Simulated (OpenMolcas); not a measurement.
# AlH₂ClF (charge −1): energy and gradient calculation (part 1 of 2)

The run: energy and gradient calculation of AlH₂ClF, charge −1, SMILES [F][AlH2-][Cl]. Method and program: PBE0/def2-SVP, RKS (OpenMolcas 26.06).

The geometry comes from this level: GFN2-xTB.

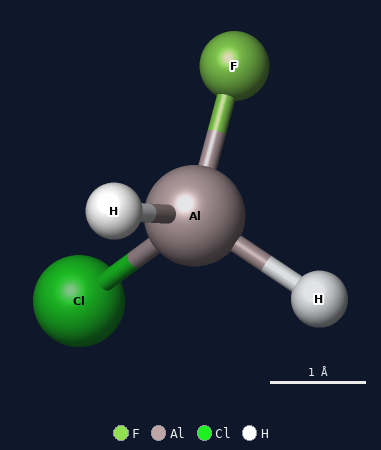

The structure (ball-and-stick view, seen at a tilt). Sticks mark near contacts.

Summary

| quantity | value |
| --- | --- |
| outcome | converged |
| total energy | −803.201917 hartree |
| basis functions | 60 |
| largest force | 1.494 eV/Å |
| HOMO | −2.15 eV |
| LUMO | 6.65 eV |
| hardware | 1 thread of Arm Neoverse V2, 24 GiB of memory available, shared host |
| wall time | 11 s |
| peak memory | 0.39 GiB |

The input
```
* AlClFH2 Kohn-Sham DFT

&gateway
  baslib=$CurrDir
  coord=geom.xyz
  basis=def2-SVP
  group=NoSym

&seward
  gridinput
  Grid=UltraFine
  End of Grid

&scf
  charge=-1
  ksdft=PBE0
  thresholds=1e-10 1e-07 1e-07 1e-05
  prorbitals=1 2

&alaska
```

File geom.xyz
```
5

F     -1.193270     0.114160     1.228710
Al    -0.086940     0.062310    -0.052380
Cl     1.653880    -0.992940     0.511330
H     -0.732650    -0.721820    -1.269020
H      0.358980     1.538300    -0.418630
```

Launch command:
```bash
export MOLCAS_MEM=1860
pymolcas run.inp > run.log
```

What the program printed
```
--- Start Module: gateway ---

                                              &GATEWAY

                       available to each process: 1.9 GB of memory, 1 thread

 Basis Set     1 Label: F.DEF2-SVP
 Basis set is read from library:.
 basistype.tbl is not found

 Basis Set     2 Label: AL.DEF2-SVP
 Basis set is read from library:.
 basistype.tbl is not found

 Basis Set     3 Label: CL.DEF2-SVP
 Basis set is read from library:.
 basistype.tbl is not found

 Basis Set     4 Label: H.DEF2-SVP
 Basis set is read from library:.
 basistype.tbl is not found

++    Symmetry information:
      ---------------------

                    Character Table for C1

                             E
                    a        1  x, y, xy, Rz, z, xz, Ry, yz, Rx, I
--

++    Basis set information:
      ----------------------

      Basis set label: F.DEF2-SVP.........

      Electronic valence basis set:
      ------------------
      Associated Effective Charge   9.000000 au
      Associated Actual Charge      9.000000 au
      Nuclear Model: Point charge

      Shell  nPrim  nBasis  Cartesian Spherical Contaminant
         s       7       3        X
         p       4       2        X
         d       1       1                 X

      Basis set label: AL.DEF2-SVP.........

      Electronic valence basis set:
      ------------------
      Associated Effective Charge  13.000000 au
      Associated Actual Charge     13.000000 au
      Nuclear Model: Point charge

      Shell  nPrim  nBasis  Cartesian Spherical Contaminant
         s      10       4        X
         p       7       3        X
         d       1       1                 X

      Basis set label: CL.DEF2-SVP.........

      Electronic valence basis set:
      ------------------
      Associated Effective Charge  17.000000 au
      Associated Actual Charge     17.000000 au
      Nuclear Model: Point charge

      Shell  nPrim  nBasis  Cartesian Spherical Contaminant
         s      10       4        X
         p       7       3        X
         d       1       1                 X

      Basis set label: H.DEF2-SVP.........

      Electronic valence basis set:
      ------------------
      Associated Effective Charge   1.000000 au
      Associated Actual Charge      1.000000 au
      Nuclear Model: Point charge

      Shell  nPrim  nBasis  Cartesian Spherical Contaminant
         s       4       2        X
         p       1       1        X
--

++    Molecular structure info:
      -------------------------

                    ************************************************
                    **** Cartesian Coordinates / bohr, angstrom ****
                    ************************************************

     Center  Label                x              y              z                     x              y              z
        1      F1              -2.254953       0.215731       2.321925             -1.193270       0.114160       1.228710
        2      AL2             -0.164293       0.117749      -0.098984             -0.086940       0.062310      -0.052380
        3      CL3              3.125380      -1.876385       0.966274              1.653880      -0.992940       0.511330
        4      H4              -1.384508      -1.364042      -2.398100             -0.732650      -0.721820      -1.269020
        5      H5               0.678374       2.906966      -0.791096              0.358980       1.538300      -0.418630

                    ***************************************
                    *    InterNuclear Distances / bohr    *
                    ***************************************

               1 F1            2 AL2           3 CL3           4 H4            5 H5
    1 F1       0.000000
    2 AL2      3.200198        0.000000
    3 CL3      5.929817        3.991653        0.000000
    4 H4       5.052920        2.995090        5.649832        0.000000
    5 H5       5.053519        2.994802        5.653019        5.007939        0.000000

                    *******************************************
                    *    InterNuclear Distances / angstrom    *
                    *******************************************

               1 F1            2 AL2           3 CL3           4 H4            5 H5
    1 F1       0.000000
    2 AL2      1.693472        0.000000
    3 CL3      3.137924        2.112292        0.000000
    4 H4       2.673890        1.584933        2.989762        0.000000
    5 H5       2.674207        1.584781        2.991449        2.650087        0.000000

                    **************************************
                    *    Valence Bond Angles / degree    *
                    **************************************
                          Atom centers                 Phi
                      4 H4       2 AL2      5 H5       113.45
--

            Nuclear Potential Energy            136.18683189 au

--- Stop Module: gateway /rc=_RC_ALL_IS_WELL_ ---

--- Start Module: seward ---

                                              &SEWARD

                       available to each process: 1.9 GB of memory, 1 thread

               SEWARD will generate:
                  Multipole Moment integrals up to order  2
                  Kinetic Energy integrals
                  Nuclear Attraction integrals (point charge)
                  One-Electron Hamiltonian integrals
                  Velocity integrals
                  Orbital angular momentum around (  0.7389  -0.6844   0.8681 )
                  Velocity quadrupole around (  0.7389  -0.6844   0.8681 )
                  Two-Electron Repulsion integrals

                   Integrals are discarded if absolute value <: 1.00E-14
                   Integral cutoff threshold is set to       <: 1.00E-16

            Nuclear Potential Energy            136.18683189 au

      Basis set specifications :
      Symmetry species         a
      Basis functions           60

--- Stop Module: seward /rc=_RC_ALL_IS_WELL_ ---

--- Start Module: scf ---

                                                &SCF

                       available to each process: 1.9 GB of memory, 1 thread

 ###############################################################################
 ###     Minimized-density-differences option turned off!                    ###
 ###############################################################################
++    Input section:
      --------------

      Header of the integral files:

      Cartesian coordinates in angstrom:
      -----------------------------------------------------
      No.  Label        X            Y            Z
      -----------------------------------------------------
       1   F1        -1.19327000   0.11416000   1.22871000
       2   AL2       -0.08694000   0.06231000  -0.05238000
       3   CL3        1.65388000  -0.99294000   0.51133000
       4   H4        -0.73265000  -0.72182000  -1.26902000
       5   H5         0.35898000   1.53830000  -0.41863000
      -----------------------------------------------------
      Nuclear repulsion energy =  136.18683189
--

++    Orbital specifications:
      -----------------------

      Symmetry species               1
                                     a
      Frozen orbitals                0
      Aufbau                        21
      Start temperature = 0.500
      End temperature   = 0.010
      Temperature Factor= 0.460
      Deleted orbitals               0
      Total number of orbitals      60
      Number of basis functions     60
--

      Molecular charge                          -1.000

      Numerical integration parameters
      --------------------------------
      Radial quadrature type:                         MHL
      Size of radial grid:                            99
      Lebedev angular grid:                           41
      Angular grid pruned with the crowding factor:  1.00E+10
                                 and fading factor:  1.00E+01
      Screening threshold for integral computation:   1.00E-11
      Radial quadrature accuracy:                     1.00E-25
      Maximum batch size:                             128
      AO values are stored on disk
      The same grid will be used for all iterations.

      DFT functional specifications
      -----------------------------
      Using Libxc version: 6.2.2
      Please cite the following reference:
      S. Lehtola, C. Steigemann, M. J.T. Oliveira, and M. A.L. Marques.,  SoftwareX 7, 1–5 (2018) doi:10.1016/j.softx.2017.11.002

      * PBEH (PBE0)

++    Optimization specifications:
      ----------------------------

      SCF Algorithm: Conventional
      D(i)-D(i-1) density differences are used
      Number of density matrices in core                 5
      Maximum number of NDDO SCF iterations            400
      Maximum number of HF SCF iterations              400
      Threshold for SCF energy change             1.00E-10
      Threshold for density matrix                1.00E-07
      Threshold for Fock matrix                   1.00E-07
      Threshold for linear dependence             1.00E-09
      Threshold at which DIIS is turned on        1.50E-01
      Maximum depth in the DIIS procedure                5
      Maximum depth in the BFGS Hessian update          30
      Threshold at which QNR/C2DIIS is turned on  7.50E-02
      Threshold for Norm(delta) (QNR/C2DIIS)      1.00E-05
      All orbitals punched on: SCFORB
--

      Input vectors read from INPORB
      Orbital file label: *Guess orbitals

++ Convergence information
                                   PBE0       iterations: Energy and convergence statistics

Iter     Tot. PBE0       One-elec.       Two-elec.     Energy      Max Dij or  Max Fij      DNorm      TNorm      AccCon     Time
         Energy          Energy          Energy        Change      Delta Norm                                                in Sec.
   1  -800.356429707 -1428.888472530   492.345210938   0.00E+00    2.05E-01*   8.60E-01*    1.05E+01   1.60E+02   None         1.
   2  -800.015030399 -1440.679411573   504.477549289   3.41E-01*   6.34E-02*   1.54E-01*    9.19E+00   1.62E+02   EDIIS        0.
   3  -802.444688052 -1437.082565431   498.451045493  -2.43E+00*   3.39E-01*   1.27E-01*    3.70E+00   1.61E+02   EDIIS        0.
   4  -802.401769031 -1433.209752712   494.621151796   4.29E-02*   1.75E-01*   2.06E-01*    3.01E+00   1.60E+02   EDIIS        0.
   5  -803.103608035 -1440.988194722   501.697754801  -7.02E-01*   2.81E-01*   1.45E-01*    3.61E+00   1.61E+02   EDIIS        0.
   6  -803.026480338 -1435.130590251   495.917278027   7.71E-02*   2.44E-02*   5.70E-02*    1.73E+00   1.61E+02   EDIIS        0.
   7  -803.200220468 -1438.090425062   498.703372709  -1.74E-01*   3.70E-02*   2.01E-02*    2.03E-01   1.61E+02   EDIIS        0.
   8  -803.198663581 -1438.902984790   499.517489323   1.56E-03*   5.54E-03*   1.04E-02*    2.20E-01   1.61E+02   EDIIS        0.

       Fermi aufbau procedure completed!
      nOcc=   21
```
